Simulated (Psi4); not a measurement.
# B3LYP/def2-TZVPP run of SO2 (sulfur dioxide)

Aim: the energy change on altering one bond length of SO2 (sulfur dioxide) at B3LYP/def2-TZVPP, from 2 runs. 

Program for the calculation: Psi4 1.11.

6 further runs of the same task are left out: 6 that didn't finish.

**The experiment to reproduce.**

From NIST CCCBDB, for the gas: dipole moment 1.63 D.

The results are compared with them further down.

### Step 1. The system as given

SO2: 3 atoms, total charge 0, spin state singlet. As SMILES, `O=S=O`. The shape is that of a PBE0-D4/def2-TZVP optimisation.

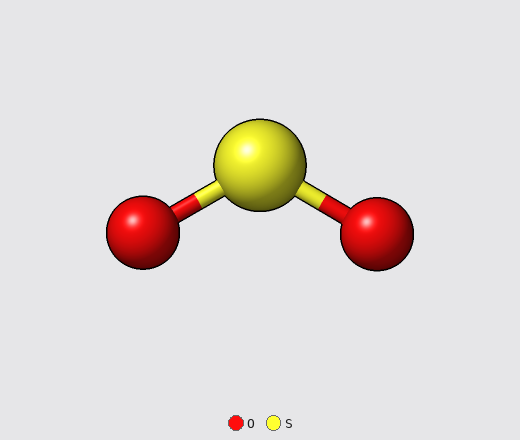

The structure, seen from a chosen angle (oxygen red, sulfur yellow).

### Step 2. Energy and gradient at B3LYP/def2-TZVPP

Contents of o2s.dat:

```
memory 2200 MB

molecule {
  0 1
  O     -0.974420     0.645900    -0.459510
  S      0.269520     0.357380     0.186790
  O      0.704900    -1.003280     0.272720
  symmetry c1
}

set globals {
  basis def2-TZVPP
  reference rks
  puream true
  e_convergence 1e-09
  d_convergence 1e-08
  scf_type pk
  dft_radial_points 99
  dft_spherical_points 590
}

result, w = gradient("b3lyp", return_wfn=True)
oeprop(w, "WIBERG_LOWDIN_INDICES", "LOWDIN_CHARGES", "MAYER_INDICES")
print_variables()
```

Command:

```console
psi4 -i o2s.dat -o o2s.out -n 1
```

o2s.out:

```text
[...]
  Running in c1 symmetry.
[...]
  Nuclear repulsion =  108.393821834018610
[...]
  Multiplicity = 1
[...]
  Nalpha       = 16
  Nbeta        = 16
[...]
    Number of basis functions: 104
[...]
   @RKS iter   1:  -548.45732335967466    2.12915e-01   8.55125e-03 ADIIS/DIIS
[...]
   @RKS iter  11:  -548.72231320887511   -4.54747e-12   9.36620e-10 DIIS
[...]
    Orbital Energies [Eh]
    ---------------------
    Doubly Occupied:
       1A    -89.036631     2A    -19.187007     3A    -19.186982
       4A     -8.094259     5A     -6.057709     6A     -6.055462
       7A     -6.051455     8A     -1.155063     9A     -1.061363
      10A     -0.640067    11A     -0.502360    12A     -0.499752
      13A     -0.499374    14A     -0.385178    15A     -0.369644
      16A     -0.341408
[...]
  @RKS Final Energy:  -548.72231320887511
   => Energetics <=
    Nuclear Repulsion Energy =            108.3938218340186097
    One-Electron Energy =                -971.2657220727294316
    Two-Electron Energy =                 348.7797197601457810
    DFT Exchange-Correlation Energy =     -34.6301327303100166
    Empirical Dispersion Energy =           0.0000000000000000
    VV10 Nonlocal Energy =                  0.0000000000000000
    Total Energy =                       -548.7223132088751072
[...]
 Multipole Moments:
 ------------------------------------------------------------------------------------
     Multipole            Electronic (a.u.)      Nuclear  (a.u.)        Total (a.u.)
 ------------------------------------------------------------------------------------
 L = 1.  Multiply by 2.5417464519 to convert [e a0] to [Debye]
 Dipole X            :          0.4546598            0.0041056            0.4587654
 Dipole Y            :          0.5007194            0.0045215            0.5052409
 Dipole Z            :         -0.0000000            0.0000000           -0.0000000
 Magnitude           :                                                    0.6824471
[...]
  -Total Gradient:
     Atom            X                  Y                   Z
    ------   -----------------  -----------------  -----------------
       1        0.009040777305    -0.002232070847     0.000000000019
       2       -0.005935662811    -0.006536298889    -0.000000000038
       3       -0.003091250658     0.008783638048     0.000000000019
[...]
```

Wall time 21 s (1 thread of Intel Xeon Platinum 8259CL at 2.50GHz (Skylake/Cascade Lake), shared host); peak memory 0.85 GiB.

### Step 3. The distorted shape, same level

Contents of o2s.xyz:

```xyz
3
O2S
O     -2.467113     0.992116    -1.235052
S      0.269520     0.357380     0.186790
O      0.704900    -1.003280     0.272720
```

Contents of o2s.py:

```python
import psi4

psi4.set_memory(2200000000)
psi4.set_num_threads(1)
psi4.set_output_file('o2s.out', False)

with open('o2s.xyz') as f:
    atoms = ''.join(f.readlines()[2:])
mol = psi4.geometry('0 1\n' + atoms + 'symmetry c1\nno_reorient\nno_com')

psi4.set_options({
    'basis': 'def2-TZVPP',
    'puream': True,
    'e_convergence': 1e-09,
    'd_convergence': 1e-08,
    'scf_type': 'pk',
    'dft_radial_points': 99,
    'dft_spherical_points': 590,
})

result, w = psi4.gradient("b3lyp", return_wfn=True)
psi4.oeprop(w, "WIBERG_LOWDIN_INDICES", "MULLIKEN_CHARGES", "DIPOLE")
print('gradient / Eh bohr^-1')
print(result.np.round(6))
print(f'energy = {w.energy():.10f} Eh')
```

Command:

```console
python o2s.py
```

o2s.out:

```text
[...]
  Running in c1 symmetry.
[...]
  Nuclear repulsion =   77.224083547218271
[...]
  Multiplicity = 1
[...]
  Nalpha       = 16
  Nbeta        = 16
[...]
    Number of basis functions: 104
[...]
   @RKS iter   1:  -547.05319636938316    8.26378e-01   1.29537e-02 ADIIS/DIIS
[...]
   @RKS iter  27:  -548.41200383825810   -2.16005e-12   3.61494e-09 DIIS
[...]
    Orbital Energies [Eh]
    ---------------------
    Doubly Occupied:
       1A    -89.038103     2A    -19.258706     3A    -19.183034
       4A     -8.104614     5A     -6.068299     6A     -6.065236
       7A     -6.059418     8A     -1.164831     9A     -0.873715
      10A     -0.712038    11A     -0.510023    12A     -0.504143
      13A     -0.501062    14A     -0.296759    15A     -0.293671
      16A     -0.270871
[...]
  @RKS Final Energy:  -548.41200383825810
   => Energetics <=
    Nuclear Repulsion Energy =             77.2240835472182710
    One-Electron Energy =                -908.9075161017395885
    Two-Electron Energy =                 317.6501888626113441
    DFT Exchange-Correlation Energy =     -34.3787601463480925
    Empirical Dispersion Energy =           0.0000000000000000
    VV10 Nonlocal Energy =                  0.0000000000000000
    Total Energy =                       -548.4120038382581015
[...]
  -Total Gradient:
     Atom            X                  Y                   Z
    ------   -----------------  -----------------  -----------------
       1       -0.027986630582     0.006977695996    -0.014486531116
       2        0.037981699044    -0.041293918509     0.016116318585
       3       -0.009977773740     0.034312353828    -0.001620785958
[...]
 Multipole Moments:
 ------------------------------------------------------------------------------------
     Multipole            Electronic (a.u.)      Nuclear  (a.u.)        Total (a.u.)
 ------------------------------------------------------------------------------------
 L = 1.  Multiply by 2.5417464519 to convert [e a0] to [Debye]
 Dipole X            :         19.8761859          -18.4916958            1.3844901
 Dipole Y            :        -10.5529134           10.6368299            0.0839165
 Dipole Z            :          9.6650686           -8.9006403            0.7644283
 Magnitude           :                                                    1.5837315
[...]
  Mulliken Charges: (a.u.)
   Center  Symbol    Alpha    Beta     Spin     Total
       1     O     4.15236  4.15236  0.00000 -0.30472
       2     S     7.74373  7.74373  0.00000  0.51254
       3     O     4.10391  4.10391  0.00000 -0.20781
   Total alpha = 16.00000, Total beta = 16.00000, Total charge =  0.00000
  Wiberg Bond Indices using Orthogonal Lowdin Orbitals:
[...]
```

The script printed:

```text
gradient / Eh bohr^-1
[[-0.027987  0.006978 -0.014487]
 [ 0.037982 -0.041294  0.016116]
 [-0.009978  0.034312 -0.001621]]
energy = -548.4120038383 Eh
```

It took 23 s on 1 thread of Intel Xeon Platinum 8259CL at 2.50GHz (Skylake/Cascade Lake), shared host; peak memory 0.78 GiB.

### Step 4. Results

Level: B3LYP/def2-TZVPP.

```
                                                         quantity          value
                                        first shape: total energy  -548.72231 Eh
                                       first shape: dipole moment         1.73 D
                                         first shape: HOMO energy       -9.29 eV
                                         first shape: LUMO energy       -3.60 eV
                                       first shape: HOMO–LUMO gap        5.69 eV
                            first shape: largest force on an atom     0.479 eV/Å
                                    distorted shape: total energy  -548.41200 Eh
                                   distorted shape: dipole moment         4.03 D
                                     distorted shape: HOMO energy       -7.37 eV
                                     distorted shape: LUMO energy       -6.27 eV
                                   distorted shape: HOMO–LUMO gap        1.10 eV
                        distorted shape: largest force on an atom     3.002 eV/Å
energy change with the O1–S2 bond stretched from 1.431 to 3.149 Å       8.444 eV
```

**Reading.** One bond (distorted shape) is far stretched, which a spin-restricted single reference describes badly; a broken-symmetry solution may lie lower. With the O1–S2 bond stretched from 1.431 to 3.149 Å the energy rises by 8.44 eV (195 kcal/mol). The first shape isn't relaxed at this level, so the change isn't measured from a minimum. A restricted reference can't describe the breaking bond well at this length. The largest force (first shape) is 0.48 eV/Å: the shape isn't a stationary point for this species at this level. The measured dipole moment is 1.63 D (NIST CCCBDB); the computed value is 0.10 D (6 %) too high. Mulliken charges (distorted shape) run from -0.30 on O1 to +0.51 on S2.
